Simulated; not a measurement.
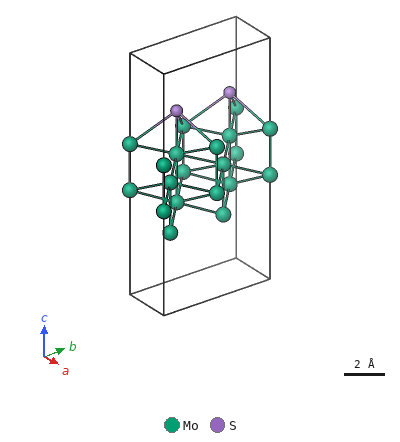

**Figure 1.** The input geometry (ball-and-stick view of the 1 × 2 repeat of the cell, with the vacuum cut short, seen slightly off an axis). An atom can appear more than once, as a periodic image.

Geometry relaxation of Mo$_{6}$S (part 1 of 2)

- system: Mo$_{6}$S (slab, 7 atoms in the cell)
- method: DFT PBE, scalar-relativistic, plane waves, PAW, PAW set soft_1, no spin polarisation

The structure derives from an entry of the Crystallography Open Database. The input holds or restrains some coordinates. Forces given for the steps count only the free coordinates.

The input:
```yaml
crystal:
  lattice:
    - [4.4695765303, 0.0, 0.0]
    - [-2.2347882651, 3.8707668194, 0.0]
    - [0.0, 0.0, 19.7595667358]
  atoms:
    - { symbol: Mo, position: [0.6666666667, 0.3333333333, 0.2024335884] }
    - { symbol: Mo, position: [0.3333333333, 0.6666666667, 0.2486060831] }
    - { symbol: Mo, position: [0.0, 0.0, 0.2947785777] }
    - { symbol: Mo, position: [0.6666666667, 0.3333333333, 0.3368821122] }
    - { symbol: Mo, position: [0.3333333333, 0.6666666667, 0.3779725574] }
    - { symbol: Mo, position: [0.0, 0.0, 0.4180034333] }
    - { symbol: S, position: [0.3333333333, 0.6666666667, 0.4933777411] }
basis:
  ecutwfc: 420
kpoints:
  mp_grid: { grid: [6, 6, 1] }
hamiltonian:
  xc: pbe
  pseudopotentials: { kind: paw, paw: { folder: soft_1 } }
scf:
  occupations: { method: gaussian, width: 0.1 }
output:
  forces: true
  eigenvalues: true
  write_density: true
  write_potential: true
  elf: true
  volumetric_format: npy
relax:
  adjacent_minimum: "off"
  f_tol: 0.025
  max_steps: 16
  constraints: [{ sites: [0, 1, 2, 3, 4, 5] }, { sites: [6], fix: xy }]
efield:
  axis: 3
  dipole_correction: true
  ramp_width: 0.04
```

Run on 1 thread of AMD EPYC (Zen 5), 32 GiB of memory available, shared host.

Launch command:
```bash
dft run input.yaml --threads 1 --pin off --max-ram 3072MiB --backend cpu --events-out ev --progress --plain --runs-dir out
```

Log:
```
Engine: dft, x86_64-unknown-linux-gnu
Pseudopotentials: kind: paw
Pseudopotential: Mo, paw, valence charge 14, recommended cutoff 420 eV (normal), [file]
Pseudopotential: S, paw, valence charge 6, recommended cutoff 420 eV (normal), [file]
Functional definition: PBE
  parameter kappa = 0.804
  parameter beta = 0.06672455060314922
  exchange = pbe_x(kappa = kappa, mu = beta*pi^2/3)
  correlation = pbe_c(beta = beta)
Crystal: 7 atoms, lattice volume = 341.854 Å³
Basis set: ecut = 420 eV, 6697 PW (Γ), exchange–correlation on 60×60×270 points (8 copies of the dense FFT grid, shifted against one another)
Bands: 54, of which v1, the nominal top of the filled ones, is band 45 counted from 1 (44 counted from 0)
Symmetry: 6 space group operations
Space group: P3m1 (ITA 156), of the structure as read, at distance tolerance 7.0e-5 Å
k-points: 7 of 36 (time reversal used)
Non-local potential: Mo, projectors of the file, l = 0: 3, l = 1: 2, l = 2: 2, l = 3: 1
Non-local potential: S, projectors of the file, l = 0: 2, l = 1: 2, l = 2: 1
PAW form: soft (Blöchl's): semilocal exchange-correlation on the pseudo side does not see the compensation charge
PAW one-centre angular grid: Mo, 590 points (default); XC on 64 Gauss nodes
PAW one-centre angular grid: S, 110 points (default); XC on 64 Gauss nodes
Initial density: superposition of atomic densities (neutral atoms: chi_scale 0, normalization atom)
Initial wavefunctions: pseudopotential atomic-orbital guess
Functional: x = pbe(κ = 0.804, μ = 0.2195149727645171), c = pbe(β = 0.06672455060314922)
SCF iter   1: F=—  HF=-30639.591477 eV  |F-HF|=—  |Δ(HF+E_count)|=         —  Δρ=5.94e-2  dr2=3.77e1  ethr=3.10e-3  p=-0.000 e·Å  D=-2.37e-6 V/Å  ΔV_dip=0.00 eV  dr2_dipole=4.48e0  V_vac-E_F(+/−)=6.18/6.18 eV  ⟨swp⟩=9.0  Hψ=1894  notcnv=0
efield: sawtooth ramp at fractional position 0.8279 (placed from the atoms, in the widest stretch of the axis that holds none; the zero of the levels goes with the place), width 0.0400; the density the first Hamiltonian is built on has a dipole p = -0.000 e·Å; the dipole correction subtracts the counter field D = -2.37e-6 V/Å, which shifts the + side's vacuum level by +0.00 eV against the − side's; the planar-averaged density in the ramp window peaks in size at 1.9e-6 e/Å³
preconditioner: auto → LDOS  [insulator: Δε(μ)=0.188 eV  Ē_g=4.817 eV  σ=0.100 eV  W_gap=0.72  n_scr=66 (ndim 8)  ℏωp=13.0 eV  f_vac=0.559  D(μ)=5.51/eV (n_scr^D=28)  ε∞_Penn≈8.3  β→1.0]
SCF iter   2: F=—  HF=-30638.115539 eV  |F-HF|=—  |Δ(HF+E_count)|=    1.48e0  Δρ=5.76e-2  dr2=4.35e1  ethr=3.10e-3  p=-0.240 e·Å  D=-1.27e-1 V/Å  ΔV_dip=2.51 eV  dr2_dipole=4.70e0  V_vac-E_F(+/−)=5.41/2.90 eV  ⟨swp⟩=4.6  Hψ=1033  notcnv=0  defer=17
SCF iter   3: F=—  HF=-30633.987289 eV  |F-HF|=—  |Δ(HF+E_count)|=    4.13e0  Δρ=1.26e-2  dr2=1.96e0  ethr=3.10e-3  p=-0.108 e·Å  D=-5.69e-2 V/Å  ΔV_dip=1.13 eV  dr2_dipole=3.38e-1  V_vac-E_F(+/−)=5.64/4.52 eV  ⟨swp⟩=4.0  Hψ=936  notcnv=0  defer=14
SCF iter   4: F=—  HF=-30633.855334 eV  |F-HF|=—  |Δ(HF+E_count)|=   1.32e-1  Δρ=3.77e-3  dr2=1.07e-1  ethr=2.18e-3  p=-0.179 e·Å  D=-9.46e-2 V/Å  ΔV_dip=1.87 eV  dr2_dipole=1.04e-2  V_vac-E_F(+/−)=5.75/3.89 eV  ⟨swp⟩=2.3  Hψ=497  notcnv=0  defer=14
SCF iter   5: F=—  HF=-30633.832111 eV  |F-HF|=—  |Δ(HF+E_count)|=   2.32e-2  Δρ=1.23e-3  dr2=1.46e-2  ethr=1.19e-4  p=-0.191 e·Å  D=-1.01e-1 V/Å  ΔV_dip=2.00 eV  dr2_dipole=1.62e-3  V_vac-E_F(+/−)=5.66/3.66 eV  ⟨swp⟩=4.0  Hψ=855  notcnv=0  defer=14
SCF iter   6: F=—  HF=-30633.832641 eV  |F-HF|=—  |Δ(HF+E_count)|=   5.30e-4  Δρ=5.35e-4  dr2=2.61e-3  ethr=1.62e-5  p=-0.192 e·Å  D=-1.02e-1 V/Å  ΔV_dip=2.01 eV  dr2_dipole=2.06e-4  V_vac-E_F(+/−)=5.65/3.65 eV  ⟨swp⟩=1.7  Hψ=436  notcnv=0  defer=14
SCF iter   7: F=—  HF=-30633.832840 eV  |F-HF|=—  |Δ(HF+E_count)|=   1.99e-4  Δρ=1.91e-4  dr2=3.50e-4  ethr=2.90e-6  p=-0.195 e·Å  D=-1.03e-1 V/Å  ΔV_dip=2.04 eV  dr2_dipole=4.70e-5  V_vac-E_F(+/−)=5.66/3.63 eV  ⟨swp⟩=2.0  Hψ=499  notcnv=0  defer=14
SCF iter   8: F=—  HF=-30633.832861 eV  |F-HF|=—  |Δ(HF+E_count)|=   2.18e-5  Δρ=6.94e-5  dr2=2.89e-5  ethr=3.89e-7  p=-0.195 e·Å  D=-1.03e-1 V/Å  ΔV_dip=2.04 eV  dr2_dipole=6.61e-9  V_vac-E_F(+/−)=5.66/3.62 eV  ⟨swp⟩=2.3  Hψ=516  notcnv=0  defer=14
SCF iter   9: F=-30633.832868 eV  HF=-30633.832869 eV  |F-HF|=1.07e-6  |Δ(HF+E_count)|=   7.40e-6  Δρ=2.48e-5  dr2=4.01e-6  ethr=1.74e-8  p=-0.195 e·Å  D=-1.03e-1 V/Å  ΔV_dip=2.04 eV  dr2_dipole=1.39e-7  V_vac-E_F(+/−)=5.66/3.62 eV  ⟨swp⟩=24.1  Hψ=4486  notcnv=0
SCF 1 converged in 9 iterations: F = -30633.832868 eV  dr2 = 4.01e-6
  greatest PAW one-centre occupation: 0.999 electrons in one spin orbital (limit 2), on the Mo atom at site 4 (counted from 0), in its partial waves of l = 0
relax step   1: F+E_penalty+E_count = -30633.83286781 eV  Δ(F+E_penalty+E_count) = +0.000e0 eV  max|allowed force component| = 1.339e-1 eV/Å  Δτ_max = 0.0000 Å  (9 SCF iters, dr2 threshold 1.56e-5 eV, accepted)
Initial density: handed on by an earlier stage of this run
Initial wavefunctions: those handed on with the density
iter 1 solved again at ethr=9.06e-7 eV; its pass at ethr=3.10e-3 eV (dr2=8.15e-4 eV) is discarded
SCF iter   1: F=—  HF=-30633.833582 eV  |F-HF|=—  |Δ(HF+E_count)|=         —  Δρ=2.55e-4  dr2=8.19e-4  ethr=9.06e-7  p=-0.195 e·Å  D=-1.03e-1 V/Å  ΔV_dip=2.04 eV  dr2_dipole=2.31e-4  V_vac-E_F(+/−)=5.66/3.62 eV  ⟨swp⟩=2.3  Hψ=1083  notcnv=0
efield: sawtooth ramp at fractional position 0.8279 (handed on by an earlier solve), width 0.0400; the density the first Hamiltonian is built on has a dipole p = -0.195 e·Å; the dipole correction subtracts the counter field D = -1.03e-1 V/Å, which shifts the + side's vacuum level by +2.04 eV against the − side's; the planar-averaged density in the ramp window peaks in size at 2.9e-6 e/Å³
preconditioner: auto → LDOS  [insulator: Δε(μ)=0.104 eV  Ē_g=4.194 eV  σ=0.100 eV  W_gap=0.54  n_scr=66 (ndim 8)  ℏωp=13.0 eV  f_vac=0.569  D(μ)=6.34/eV (n_scr^D=40)  ε∞_Penn≈10.6  β→1.0]
SCF iter   2: F=—  HF=-30633.833557 eV  |F-HF|=—  |Δ(HF+E_count)|=   2.52e-5  Δρ=2.65e-4  dr2=9.11e-4  ethr=9.06e-7  p=-0.191 e·Å  D=-1.01e-1 V/Å  ΔV_dip=2.00 eV  dr2_dipole=1.92e-4  V_vac-E_F(+/−)=5.62/3.62 eV  ⟨swp⟩=2.4  Hψ=516  notcnv=0
SCF iter   3: F=—  HF=-30633.833436 eV  |F-HF|=—  |Δ(HF+E_count)|=   1.21e-4  Δρ=8.51e-5  dr2=5.96e-5  ethr=9.06e-7  p=-0.193 e·Å  D=-1.02e-1 V/Å  ΔV_dip=2.02 eV  dr2_dipole=1.30e-6  V_vac-E_F(+/−)=5.64/3.62 eV  ⟨swp⟩=2.0  Hψ=511  notcnv=0
SCF iter   4: F=—  HF=-30633.833429 eV  |F-HF|=—  |Δ(HF+E_count)|=   7.61e-6  Δρ=2.39e-5  dr2=4.09e-6  ethr=6.63e-8  p=-0.193 e·Å  D=-1.02e-1 V/Å  ΔV_dip=2.02 eV  dr2_dipole=2.74e-8  V_vac-E_F(+/−)=5.64/3.62 eV  ⟨swp⟩=3.0  Hψ=612  notcnv=0
SCF iter   5: F=-30633.833428 eV  HF=-30633.833428 eV  |F-HF|=3.63e-9  |Δ(HF+E_count)|=   4.40e-7  Δρ=3.63e-6  dr2=6.99e-8  ethr=1.25e-9  p=-0.193 e·Å  D=-1.02e-1 V/Å  ΔV_dip=2.02 eV  dr2_dipole=1.32e-8  V_vac-E_F(+/−)=5.64/3.62 eV  ⟨swp⟩=17.9  Hψ=3499  notcnv=0
SCF 2 converged in 5 iterations: F = -30633.833428 eV  dr2 = 6.99e-8
relax step   2: F+E_penalty+E_count = -30633.83342817 eV  Δ(F+E_penalty+E_count) = -5.604e-4 eV  max|allowed force component| = 1.399e-2 eV/Å  Δτ_max = 0.0092 Å  (5 SCF iters, dr2 threshold 1.12e-6 eV, accepted)
iter 1 solved again at ethr=7.76e-11 eV; its pass at ethr=3.10e-3 eV (dr2=6.98e-8 eV) is discarded
SCF iter   1: F=—  HF=-30633.833469 eV  |F-HF|=—  |Δ(HF+E_count)|=         —  Δρ=3.66e-6  dr2=6.93e-8  ethr=7.76e-11  p=-0.193 e·Å  D=-1.02e-1 V/Å  ΔV_dip=2.02 eV  dr2_dipole=1.19e-8  V_vac-E_F(+/−)=5.64/3.62 eV  ⟨swp⟩=1.0  Hψ=938  notcnv=0
efield: sawtooth ramp at fractional position 0.8279 (handed on by an earlier solve), width 0.0400; the density the first Hamiltonian is built on has a dipole p = -0.193 e·Å; the dipole correction subtracts the counter field D = -1.02e-1 V/Å, which shifts the + side's vacuum level by +2.02 eV against the − side's; the planar-averaged density in the ramp window peaks in size at 3.0e-6 e/Å³
preconditioner: auto → LDOS  [insulator: Δε(μ)=0.104 eV  Ē_g=4.196 eV  σ=0.100 eV  W_gap=0.54  n_scr=66 (ndim 8)  ℏωp=13.0 eV  f_vac=0.569  D(μ)=6.32/eV (n_scr^D=40)  ε∞_Penn≈10.6  β→1.0]
SCF iter   2: F=-30633.833428 eV  HF=-30633.833428 eV  |F-HF|=4.72e-8  |Δ(HF+E_count)|=   4.10e-5  Δρ=2.72e-6  dr2=6.38e-8  ethr=7.70e-11  p=-0.193 e·Å  D=-1.02e-1 V/Å  ΔV_dip=2.02 eV  dr2_dipole=1.60e-9  V_vac-E_F(+/−)=5.64/3.62 eV  ⟨swp⟩=11.0  Hψ=2837  notcnv=0
SCF 3 converged in 2 iterations: F = -30633.833428 eV  dr2 = 6.38e-8
relax step   3: F+E_penalty+E_count = -30633.83342817 eV  Δ(F+E_penalty+E_count) = -8.440e-10 eV  max|allowed force component| = 1.372e-2 eV/Å  Δτ_max = 0.0000 Å  (2 SCF iters, accepted)
```

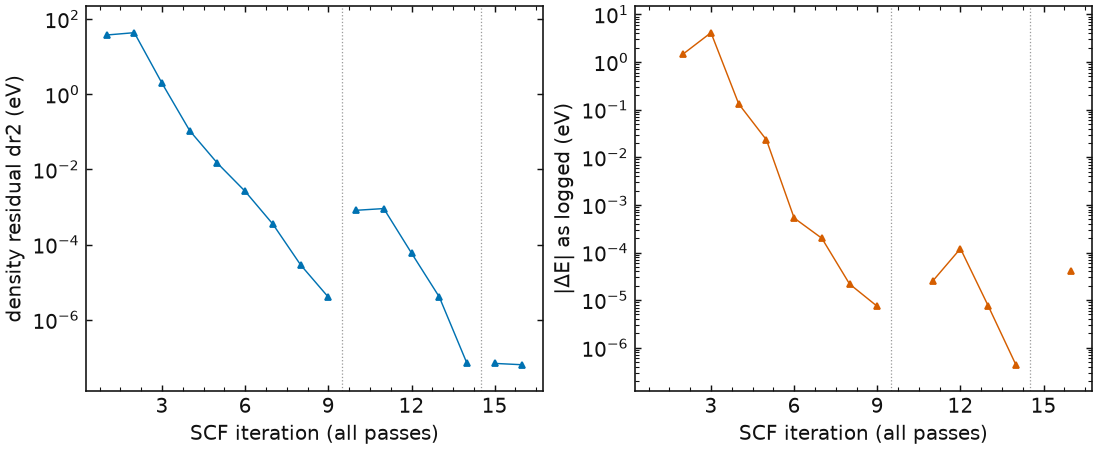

**Figure 2.** Convergence of the self-consistent field: density residual dr2 and size of the energy change against the SCF iteration. The dotted lines part the SCF passes of the relaxation: geometry steps, rejected trials and re-solves on a re-selected basis. The passes take 9, 5 and 2 iterations.

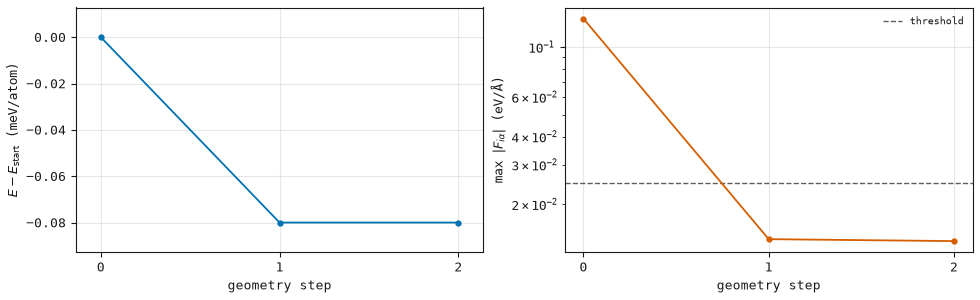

**Figure 3.** Progress of the restrained relaxation, step by step (the first geometry is step 0 here and step 1 in the log). Over 2 geometry steps the energy falls by 0.1 meV per atom. Largest force component: 0.13 eV/Å at the start, 0.014 eV/Å at the end. The atom that moves furthest is S7 (0.009 Å). Mo stays in place. The cell stays as it was. Distances before and after: Mo5–S7 2.280 → 2.271 Å, Mo6–S7 2.979 → 2.975 Å. (Atoms are counted from 1 in the order of the input.)

```
WARN: The output density's exchange-correlation potential varies sharply where the density is thin. Do not read a vacuum level from v_tot or v_xc, or from such a field of the output density. On a cell that repeats whose density bears no net charge and no dipole along the vacuum's axis use v_es (v_loc + v_h of the components); under efield.dipole_correction with no amplitude use v_es + v_field, which holds any external_charges[].barrier, or the levels of the report's work_function block, which leave it out; under a non-zero efield.amplitude the vacuum is tilted and has no level; on a cell that repeats and bears such a dipole with no correction it is tilted too, and efield.dipole_correction with no amplitude gives each side of its ramp a level where efield: is served; in a cell that repeats whose density bears a net charge (total_charge, or a fill off its count) it is curved and has none; of a slab under crystal.periodic whose density bears no net charge use v_es, which has a level on each side, short of where the two are joined; of another it falls or rises all the way out and has none; of a slab beside external_charges read slab_vacuum_level instead, which it has where they leave it neutral. The grid or the basis barely resolves most such structure, and the values can differ between equally converged runs; as a rule a tighter scf.convergence.dr2_threshold does not remove it. Where the density itself ripples (under the LDA too) a higher basis.ecutwfc lessens it. The files hold the spikes' plane waves up to the density's cutoff. Files: v_tot_of_output_density and the like, and their columns of v_z.tsv (output.write_potential); v_xc_of_output_density and the like, and their columns of v_comp_z.tsv (output.write_potential_components). Measured: with its Gaussian average of σ = 0.25 Å subtracted twice, the exchange-correlation potential is over 0.1 eV at 144 of the grid points where the equally averaged density (valence and model cores) is under 1e-3 e/Å³, and 0.291 eV at the most among them, at an averaged density of 4.0e-8 e/Å³. The input density's (outcome.potential() and, of a run that writes arrays, v_tot and v_xc) is over 0.1 eV, so measured, at 22 points of its own thin density, 0.176 eV at the most. See output.write_potential in the manual, Limitations
SCF converged after 2 iterations
Free energy (F): -30633.833428 eV
Harris-Foulkes:  -30633.833428 eV  (|F-HF|=4.72e-8)
Internal energy: -30633.801812 eV  (E = F + TS)
E sigma→0 (E₀):  -30633.817620 eV
Entropy (-TS):   -0.031616 eV (-4.517 meV/atom)
Fermi energy:    3.042910 eV
Dipole field:    D = -0.102247 V/Å  (p = -0.193166 e·Å, saw-weighted, corrected)
```

The PBE relaxation behind this (7 atoms in its input) took 12 s of wall time on one thread of AMD EPYC 9R45 (Zen 5). The machine was shared, and the program was a development build.
